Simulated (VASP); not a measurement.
# Geometry relaxation of SrPd$_{3}$O$_{4}$ (part 1 of 3)

SrPd$_{3}$O$_{4}$ (Pm-3n, 16 atoms in the cell), computed with Kohn-Sham DFT of a periodic cell, PBEsol, VASP PAW PBE potentials, recommended, no spin polarisation (VASP 6.6.1).

The structure derives from an entry of the Crystallography Open Database.

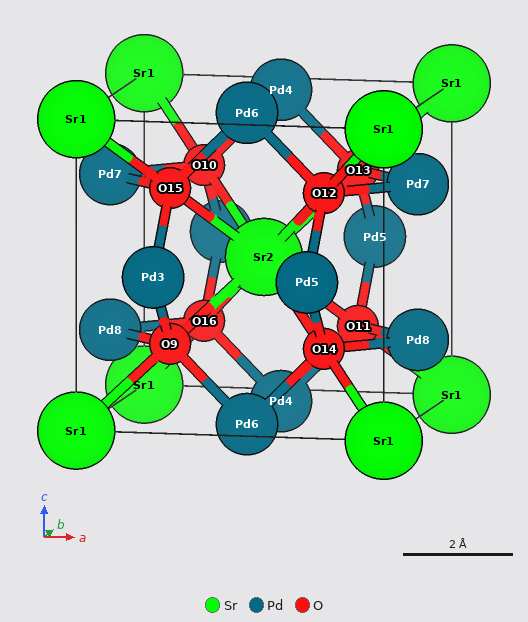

The starting structure (ball-and-stick view of the cell of the calculation, seen slightly off an axis; atoms are numbered from 1 in the order of the input). An atom can appear more than once, as a periodic image. Near neighbours in the periodic cell (some may lie outside the picture): Sr has 8 O at 2.52 Å; Pd has 4 O at 2.06 Å; O has 3 Pd at 2.06 Å and 2 Sr at 2.52 Å.

INCAR:
```
SYSTEM = SrPd3O4
PREC = Accurate ; ENCUT = 600
EDIFF = 1E-6 ; ISMEAR = 1
SIGMA = 0.1 ; LREAL = .False.
LASPH = .True. ; NELM = 80
ALGO = Normal ; ISIF = 3
LWAVE = .False. ; LCHARG = .False.
GGA = PS ; IBRION = 2
NSW = 90 ; EDIFFG = -0.01
KPAR = 4
```

KPOINTS:
```
Automatic mesh
0
Gamma
  6 6 6
  0 0 0
```

POSCAR:
```
SrPd3O4
1.0
    5.8260000000      0.0000000000      0.0000000000
    0.0000000000      5.8260000000      0.0000000000
    0.0000000000      0.0000000000      5.8260000000
Sr Pd O
2 6 8
Direct
    0.0000000000      0.0000000000      0.0000000000
    0.5000000000      0.5000000000      0.5000000000
    0.2500000000      0.0000000000      0.5000000000
    0.5000000000      0.7500000000      0.0000000000
    0.7500000000      0.0000000000      0.5000000000
    0.5000000000      0.2500000000      0.0000000000
    0.0000000000      0.5000000000      0.7500000000
    0.0000000000      0.5000000000      0.2500000000
    0.2500000000      0.2500000000      0.2500000000
    0.2500000000      0.7500000000      0.7500000000
    0.7500000000      0.7500000000      0.2500000000
    0.7500000000      0.2500000000      0.7500000000
    0.7500000000      0.7500000000      0.7500000000
    0.7500000000      0.2500000000      0.2500000000
    0.2500000000      0.2500000000      0.7500000000
    0.2500000000      0.7500000000      0.2500000000
```

Run on 4 threads of Intel Xeon (Granite Rapids), 64 GiB of memory available, shared host.

Launched with:
```bash
cat potpaw_PBE.64/Sr_sv/POTCAR potpaw_PBE.64/Pd/POTCAR potpaw_PBE.64/O/POTCAR > POTCAR
mpirun -np 4 vasp_std > vasp.out
```

OSZICAR:
```
N       E                     dE             d eps       ncg     rms          rms(c)
DAV:   1     0.110141155871E+04    0.11014E+04   -0.74387E+04  3040   0.188E+03
DAV:   2    -0.174650478102E+02   -0.11189E+04   -0.10605E+04  3280   0.422E+02
DAV:   3    -0.113856526247E+03   -0.96391E+02   -0.94088E+02  3892   0.120E+02
DAV:   4    -0.116628346506E+03   -0.27718E+01   -0.27570E+01  3960   0.185E+01
DAV:   5    -0.116724563889E+03   -0.96217E-01   -0.96161E-01  4340   0.290E+00    0.551E+01
DAV:   6    -0.103571721471E+03    0.13153E+02   -0.98979E+01  3464   0.485E+01    0.360E+01
DAV:   7    -0.100639824922E+03    0.29319E+01   -0.16826E+01  3412   0.295E+01    0.215E+01
DAV:   8    -0.100679122901E+03   -0.39298E-01   -0.57832E+00  3360   0.966E+00    0.521E+00
DAV:   9    -0.100480121261E+03    0.19900E+00   -0.60306E-01  3312   0.339E+00    0.176E+00
DAV:  10    -0.100466198586E+03    0.13923E-01   -0.19758E-01  3488   0.165E+00    0.516E-01
DAV:  11    -0.100465237909E+03    0.96068E-03   -0.10668E-02  3460   0.407E-01    0.335E-01
DAV:  12    -0.100465486601E+03   -0.24869E-03   -0.72182E-04  3712   0.124E-01    0.180E-01
DAV:  13    -0.100465228316E+03    0.25828E-03   -0.10734E-03  3324   0.131E-01    0.344E-02
DAV:  14    -0.100465235615E+03   -0.72995E-05   -0.85652E-05  3932   0.329E-02    0.112E-02
DAV:  15    -0.100465235103E+03    0.51200E-06   -0.31714E-06  2880   0.664E-03
   1 F= -.10046524E+03 E0= -.10046515E+03  d E =-.100465E+03
       N       E                     dE             d eps       ncg     rms          rms(c)
DAV:   1    -0.100882368705E+03   -0.41713E+00   -0.89861E+00  3308   0.147E+01    0.530E+00
DAV:   2    -0.100492133472E+03    0.39024E+00   -0.11392E+00  3192   0.525E+00    0.180E+00
DAV:   3    -0.100468167098E+03    0.23966E-01   -0.12429E-01  3500   0.131E+00    0.982E-01
DAV:   4    -0.100465731943E+03    0.24352E-02   -0.12271E-02  4196   0.752E-01    0.689E-01
DAV:   5    -0.100466048415E+03   -0.31647E-03   -0.66652E-03  4424   0.320E-01    0.424E-01
DAV:   6    -0.100466632267E+03   -0.58385E-03   -0.35610E-03  3608   0.218E-01    0.172E-01
DAV:   7    -0.100466378503E+03    0.25376E-03   -0.11584E-03  3312   0.132E-01    0.282E-02
DAV:   8    -0.100466393681E+03   -0.15178E-04   -0.47917E-05  4012   0.291E-02    0.325E-02
DAV:   9    -0.100466391759E+03    0.19220E-05   -0.10222E-05  3508   0.132E-02    0.738E-03
DAV:  10    -0.100466390856E+03    0.90356E-06   -0.16510E-06  1856   0.509E-03
   2 F= -.10046639E+03 E0= -.10046623E+03  d E =-.115575E-02
       N       E                     dE             d eps       ncg     rms          rms(c)
DAV:   1    -0.100573219587E+03   -0.10683E+00   -0.21022E+00  3320   0.712E+00    0.249E+00
DAV:   2    -0.100482813706E+03    0.90406E-01   -0.26372E-01  3288   0.257E+00    0.933E-01
DAV:   3    -0.100477085091E+03    0.57286E-02   -0.26752E-02  3500   0.617E-01    0.526E-01
DAV:   4    -0.100476418189E+03    0.66690E-03   -0.33822E-03  4200   0.386E-01    0.369E-01
DAV:   5    -0.100476398637E+03    0.19552E-04   -0.17042E-03  4420   0.169E-01    0.216E-01
DAV:   6    -0.100476486614E+03   -0.87977E-04   -0.93257E-04  3596   0.111E-01    0.837E-02
DAV:   7    -0.100476430949E+03    0.55666E-04   -0.30130E-04  3280   0.660E-02    0.182E-02
DAV:   8    -0.100476429174E+03    0.17744E-05   -0.13587E-05  3688   0.159E-02    0.222E-02
DAV:   9    -0.100476429777E+03   -0.60250E-06   -0.40289E-06  2832   0.805E-03
   3 F= -.10047643E+03 E0= -.10047630E+03  d E =-.111947E-01
```

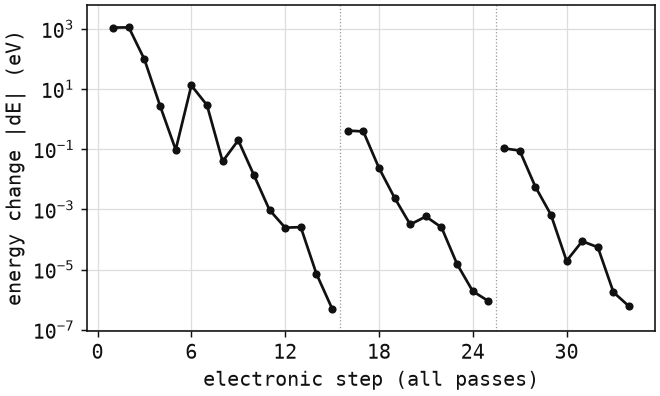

Convergence of the self-consistent field: energy change |dE| against the electronic step. Each stretch between dotted lines is the SCF of one geometry step of a relaxation. The 3 ionic steps take 9 to 15 electronic steps each. The density is held fixed in the first few steps, and dE rises again when its update begins.

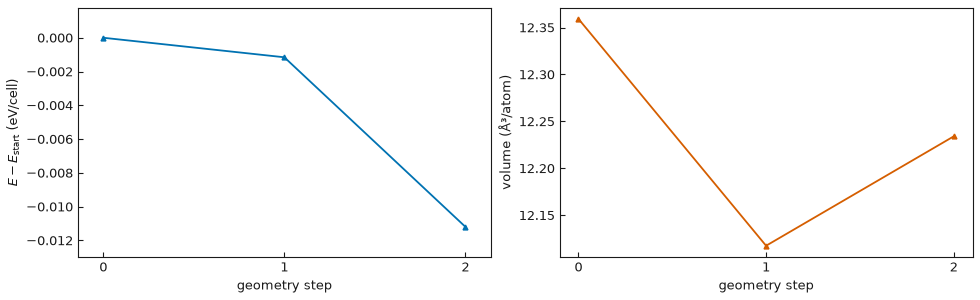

Progress of the relaxation, step by step (steps are counted from 0). Over 2 geometry steps the energy falls by 11.2 meV per cell of the calculation. All forces vanish by symmetry, so only the cell relaxes. The atoms keep their places relative to the cell (all moves are under 0.005 Å). 

Parts of OUTCAR:
```
SYSTEM = SrPd3O4
   PREC = Accurate
   ENCUT = 600
   EDIFF = 1E-6
   ISMEAR = 1
   LREAL = .False.
   LASPH = .True.
   NELM = 80
   ISIF = 3
   GGA = PS
   IBRION = 2
   NSW = 90
   EDIFFG = -0.01

 ion  position               nearest neighbor table
   1  0.000  0.000  0.000-   9 2.52  10 2.52  11 2.52  12 2.52  13 2.52  14 2.52  15 2.52  16 2.52
                             5 3.26   6 3.26   7 3.26   8 3.26   3 3.26   4 3.26   3 3.26   5 3.26
   2  0.500  0.500  0.500-   9 2.52  10 2.52  11 2.52  12 2.52  13 2.52  14 2.52  15 2.52  16 2.52
                             5 3.26   6 3.26   7 3.26   8 3.26   3 3.26   4 3.26   4 3.26   6 3.26
   3  0.250  0.000  0.500-   9 2.06  10 2.06  15 2.06  16 2.06   5 2.91   5 2.91   1 3.26   1 3.26
                             2 3.26   2 3.26
   4  0.500  0.750  0.000-  10 2.06  11 2.06  13 2.06  16 2.06   6 2.91   6 2.91   1 3.26   2 3.26
                             2 3.26   1 3.26
   5  0.750  0.000  0.500-  11 2.06  12 2.06  13 2.06  14 2.06   3 2.91   3 2.91   1 3.26   1 3.26
                             2 3.26   2 3.26
   6  0.500  0.250  0.000-   9 2.06  12 2.06  14 2.06  15 2.06   4 2.91   4 2.91   1 3.26   2 3.26
                             2 3.26   1 3.26
   7  0.000  0.500  0.750-  10 2.06  12 2.06  13 2.06  15 2.06   8 2.91   8 2.91   1 3.26   2 3.26
                             1 3.26   2 3.26
   8  0.000  0.500  0.250-   9 2.06  11 2.06  14 2.06  16 2.06   7 2.91   7 2.91   1 3.26   2 3.26
                             1 3.26   2 3.26
   9  0.250  0.250  0.250-   3 2.06   6 2.06   8 2.06   2 2.52   1 2.52
  10  0.250  0.750  0.750-   3 2.06   4 2.06   7 2.06   2 2.52   1 2.52
  11  0.750  0.750  0.250-   4 2.06   5 2.06   8 2.06   2 2.52   1 2.52
  12  0.750  0.250  0.750-   5 2.06   6 2.06   7 2.06   2 2.52   1 2.52
  13  0.750  0.750  0.750-   4 2.06   5 2.06   7 2.06   2 2.52   1 2.52
  14  0.750  0.250  0.250-   5 2.06   6 2.06   8 2.06   2 2.52   1 2.52
  15  0.250  0.250  0.750-   3 2.06   6 2.06   7 2.06   2 2.52   1 2.52
  16  0.250  0.750  0.250-   3 2.06   4 2.06   8 2.06   2 2.52   1 2.52

  LATTYP: Found a simple cubic cell.
 ALAT       =     5.8260000000

  Lattice vectors:

 A1 = (   5.8260000000,   0.0000000000,   0.0000000000)
 A2 = (   0.0000000000,   5.8260000000,   0.0000000000)
 A3 = (   0.0000000000,   0.0000000000,   5.8260000000)

Analysis of symmetry for initial positions (statically):
=====================================================================
 Subroutine PRICEL returns:
 Original cell was already a primitive cell.

 Routine SETGRP: Setting up the symmetry group for a
 simple cubic supercell.

 Subroutine GETGRP returns: Found 48 space group operations
 (whereof 24 operations were pure point group operations)
 out of a pool of 48 trial point group operations.

The static configuration has the point symmetry T_h .
 The point group associated with its full space group is O_h .

Analysis of symmetry for dynamics (positions and initial velocities):
=====================================================================
 Subroutine PRICEL returns:
 Original cell was already a primitive cell.

 Routine SETGRP: Setting up the symmetry group for a
 simple cubic supercell.

 Subroutine GETGRP returns: Found 48 space group operations
 (whereof 24 operations were pure point group operations)
 out of a pool of 48 trial point group operations.

The dynamic configuration has the point symmetry T_h .
 The point group associated with its full space group is O_h .

 Subroutine INISYM returns: Found 48 space group operations
 (whereof 24 operations are pure point group operations),
 and found     1 'primitive' translations

----------------------------------------------------------------------------------------

                                     Primitive cell

  volume of cell :     197.7477

  direct lattice vectors                    reciprocal lattice vectors
     5.826000000  0.000000000  0.000000000     0.171644353  0.000000000  0.000000000
     0.000000000  5.826000000  0.000000000     0.000000000  0.171644353  0.000000000
     0.000000000  0.000000000  5.826000000     0.000000000  0.000000000  0.171644353

  length of vectors
     5.826000000  5.826000000  5.826000000     0.171644353  0.171644353  0.171644353

  position of ions in fractional coordinates (direct lattice)
     0.000000000  0.000000000  0.000000000
     0.500000000  0.500000000  0.500000000
     0.250000000  0.000000000  0.500000000
     0.500000000  0.750000000  0.000000000
     0.750000000  0.000000000  0.500000000
     0.500000000  0.250000000  0.000000000
     0.000000000  0.500000000  0.750000000
     0.000000000  0.500000000  0.250000000
     0.250000000  0.250000000  0.250000000
     0.250000000  0.750000000  0.750000000
     0.750000000  0.750000000  0.250000000
     0.750000000  0.250000000  0.750000000
     0.750000000  0.750000000  0.750000000
     0.750000000  0.250000000  0.250000000
     0.250000000  0.250000000  0.750000000
     0.250000000  0.750000000  0.250000000

  ion indices of the primitive-cell ions
   primitive index   ion index
                 1           1
                 2           2
                 3           3
                 4           4
                 5           5
                 6           6
                 7           7
                 8           8
                 9           9
                10          10
                11          11
                12          12
                13          13
                14          14
                15          15
                16          16

----------------------------------------------------------------------------------------

 KPOINTS: Automatic mesh

Automatic generation of k-mesh.
 Grid dimensions read from file:
 generate k-points for:    6    6    6

 Generating k-lattice:

  Cartesian coordinates                     Fractional coordinates (reciprocal lattice)
     0.028607392  0.000000000  0.000000000     0.166666667  0.000000000  0.000000000
     0.000000000  0.028607392  0.000000000     0.000000000  0.166666667  0.000000000
     0.000000000  0.000000000  0.028607392     0.000000000  0.000000000  0.166666667

  Length of vectors
     0.028607392  0.028607392  0.028607392

  Shift w.r.t. Gamma in fractional coordinates (k-lattice)
     0.000000000  0.000000000  0.000000000

 Subroutine IBZKPT returns following result:
 ===========================================

 Found     20 irreducible k-points:

 Following reciprocal coordinates:
            Coordinates               Weight
  0.000000  0.000000  0.000000      1.000000
  0.166667  0.000000  0.000000      6.000000
  0.333333  0.000000  0.000000      6.000000
  0.500000  0.000000  0.000000      3.000000
  0.166667  0.166667  0.000000     12.000000
  0.333333  0.166667  0.000000     24.000000
  0.500000  0.166667  0.000000     12.000000
  0.333333  0.333333  0.000000     12.000000
  0.500000  0.333333  0.000000     12.000000
  0.500000  0.500000  0.000000      3.000000
  0.166667  0.166667  0.166667      8.000000
  0.333333  0.166667  0.166667     24.000000
  0.500000  0.166667  0.166667     12.000000
  0.333333  0.333333  0.166667     24.000000
  0.500000  0.333333  0.166667     24.000000
  0.500000  0.500000  0.166667      6.000000
  0.333333  0.333333  0.333333      8.000000
  0.500000  0.333333  0.333333     12.000000
  0.500000  0.500000  0.333333      6.000000
  0.500000  0.500000  0.500000      1.000000
```

The PBEsol cell relaxation behind this (16 atoms in its input) took 2.8 min on 4 MPI ranks of Intel Xeon 6975P-C (Granite Rapids). The machine was shared with other jobs, which can slow a run.
